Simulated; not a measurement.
## Ca (Fm-3m, 1 atom in the cell): heat capacity C_V against temperature, fitted and tested on a withheld row

System: Ca (Fm-3m, 1 atom in the cell), 1 Ca in the cell. Cell as run: a = 3.857, b = 3.857, c = 3.857 Å, angles 60.0, 60.0, 60.0°, 1 atoms. From the study “Ca (Fm-3m, 1 atom in the cell): phonons and vibrational spectra”.

Method: DFT PBEsol, scalar-relativistic, plane waves, PAW. Settings shared by all rows: cutoff 420 eV, 16×16×16 k-mesh, 4×4×4 q-mesh, Methfessel-Paxton occupations, smearing width 0.2 eV. These are harmonic frequencies at zero temperature: anharmonic shifts, linewidths and thermal expansion are left out.

Harmonic thermodynamic functions per atom, from the density of states. Interpolated from a 4×4×4 q mesh.

The table, with one value held back:

```csv
temperature (K),heat capacity C_V (J/mol-atom/K)
0,0.00
50,11.24
100,19.80
200,23.48
300,24.28
400,24.56
500,?
600,24.77
700,24.82
800,24.84
900,24.86
1000,24.88
```

**Question.** Choose a law, fit it, and give the withheld heat capacity C_V (temperature = 500 K).

**Law.** At high temperature the harmonic heat capacity approaches 3R as C_V = 3R (1 − Θ²/20T² + b/T⁴), a parabola in 1/T², with Θ the second-moment Debye temperature. Only rows above 0.85 × 3R are used. In symbols, C_V = c0 + c1 w + c2 w², w = 10⁴/T², with heat capacity C_V in J/mol-atom/K.

**Fit.** Least squares on 8 rows gives c0 = 24.9371, c1 = -6.0213 and c2 = 0.77473.

```csv
temperature (K),w,computed,fit,computed − fit
200,0.25,23.48,23.480,0.000
300,0.11111,24.28,24.278,0.002
400,0.0625,24.56,24.564,-0.004
600,0.027778,24.77,24.770,0.000
700,0.020408,24.82,24.815,0.005
800,0.015625,24.84,24.843,-0.003
900,0.012346,24.86,24.863,-0.003
1000,0.01,24.88,24.877,0.003
```

The intercept, 24.94, stands against 3R = 24.94 J/(mol K). From the linear term, Θ = √(−20 × 10⁴ c1 / c0) = 220 K.

**Prediction.** At temperature = 500 K, w = 0.04, so the law predicts 24.697 J/mol-atom/K. The computed value is 24.70 J/mol-atom/K, within one unit of its last digit of the prediction. The row lies between fitted rows, so this is an interpolation. The miss is of the size of the rounding of the printed values.

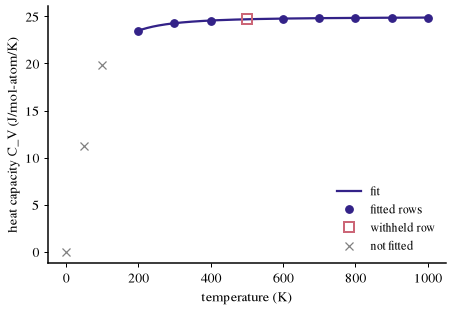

The rows, the fitted law and the withheld row.

Run time: 1.8 min on 4 threads of Arm Neoverse V2, shared host (DFPT phonons, PBEsol, Ca, 1 atom, k-mesh 16×16×16, cutoff 420 eV, q-mesh 4×4×4).

[Logs are printed without paths, hosts, clocks, repeated set-up lines and the standing remarks that a program may print on its own settings, such as how far it seeks lower states.]

[Hosts, paths, dates, database ids (printed as entryN), source tags and the programs' standing remarks are cut or masked in the printed files.]
